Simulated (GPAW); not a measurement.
The Mg K edge of atom 3 in MgSe (P6_3mc), with 4 Se at 2.57 Å (tetrahedral, site symmetry 3m), was computed in 3 ways: full core hole (charged cell), half core hole and no core hole. Program and functional: GPAW, LDA, Gaussian full width 0.9 eV up to 4 eV, rising linearly to 3.5 eV at 25 eV; cells of 4 and 12 atoms (the run without a hole in the smaller).

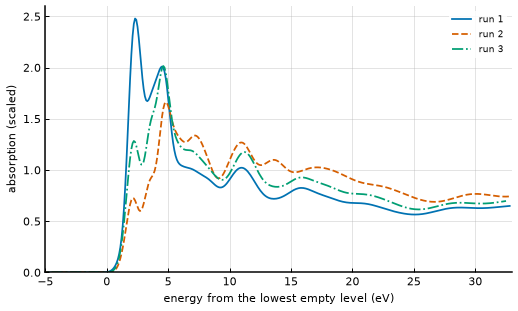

Each run is counted from its own lowest empty level or Fermi level and scaled to a mean of 1 over its first 20 eV.

Q: Which run is which?

Run 1: full core hole (charged cell) (area from −2 to 6 eV 8.2, main maxima 2.3 eV (2.48), 4.5 eV (2.01), 11.0 eV (1.02) and 15.8 eV (0.82)). Run 2: no core hole (area from −2 to 6 eV 4.8, main maxima 2.1 eV (0.72), 4.8 eV (1.66), 7.2 eV (1.34), 11.0 eV (1.27) and 13.6 eV (1.10)). Run 3: half core hole (area from −2 to 6 eV 6.5, main maxima 2.2 eV (1.28), 4.6 eV (2.02), 11.2 eV (1.17) and 15.9 eV (0.93)). With each curve scaled to its own mean, the area from −2 to 6 eV with the hole is 8.2 against 4.8, and the centre of weight from −1 to 20 eV moves by -1.8 eV: the hole pulls the absorber's empty states down.

Wall times in the study that this comes from, which may hold more runs than are used here (GPAW, LDA, MgSe, cutoff 430 eV), all on 4 MPI ranks of Arm Neoverse V2, shared host:

| run | atoms | k-mesh | spectrum's k-mesh | empty bands | core hole | wall time |
| --- | --- | --- | --- | --- | --- | --- |
| SCF | 4 | 7×7×4 | – | – | – | 24 s |
| core-level spectrum | 4 | 7×7×4 | 6×6×4 | 66 | – | 75 s |
| core-level spectrum | 12 | 3×3×3 | 4×4×4 | 190 | FCH | 8 min |
| core-level spectrum | 12 | 3×3×3 | 4×4×4 | 190 | HCH | 8 min |

[Hosts, paths, dates, database ids (printed as entryN), source tags and the programs' standing remarks are cut or masked in the printed files.]

[Lists of maxima count a maximum above −3 eV only where it reaches 4 % of the highest in the window and stands out from its surroundings by 2 % of it (1.5 % where it reaches 55 %); shoulders and weaker maxima are passed over, and of the rest the first, up to two pre-edge ones and the few strongest are named.]
